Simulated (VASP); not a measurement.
# Density of states of Bi₂Pd

Urvantsevite (Bi₂Pd), tetragonal, space group I4/mmm (No. 139), a = 3.360 Å and c = 12.817 Å. Calculated in VASP with the PBEsol functional (14 × 14 × 14 k-points). The cell was relaxed with PBEsol. Zero is the Fermi level.

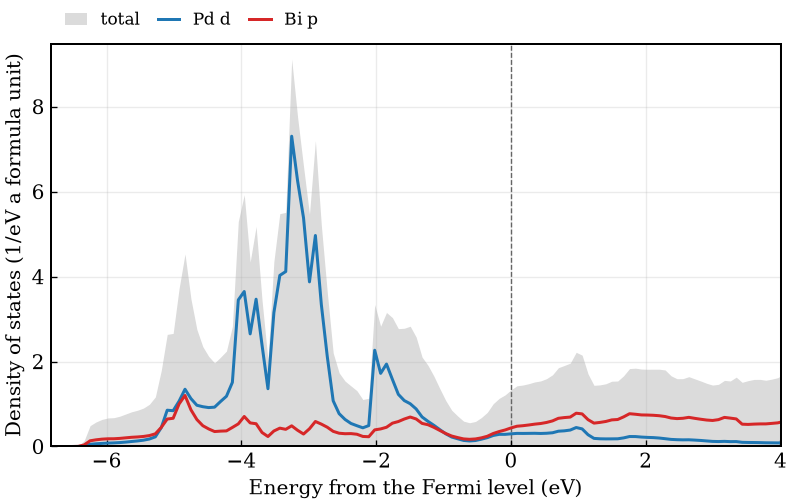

At the Fermi level there are 1.3 states per eV and formula unit; within 0.3 eV of it the states are a mix of Bi p (35 %) and Pd d (25 %). The filled states reach without a break from zero down to about −6.3 eV and hold 16 electrons a formula unit; taken together they are mostly Pd d (about 55 %), then Bi p (15 %). Of the uppermost eV alone Pd d makes up only about 25 %. The run's other 24 electrons a formula unit lie deeper. The curves by orbital and the shares of the total count only what lies inside spheres round the atoms; the rest lies between them. The run leaves out spin–orbit coupling, which for Bi splits and shifts bands noticeably. Bi₂Pd is reported in other crystal structures too.

Measured cost: 4.4 min on 2 MPI ranks of AMD EPYC 9R45 (Zen 5), shared host (VASP, SCF and DOS, PBEsol, Bi2Pd, 3 atoms, k-mesh 14×14×14, cutoff 400 eV).
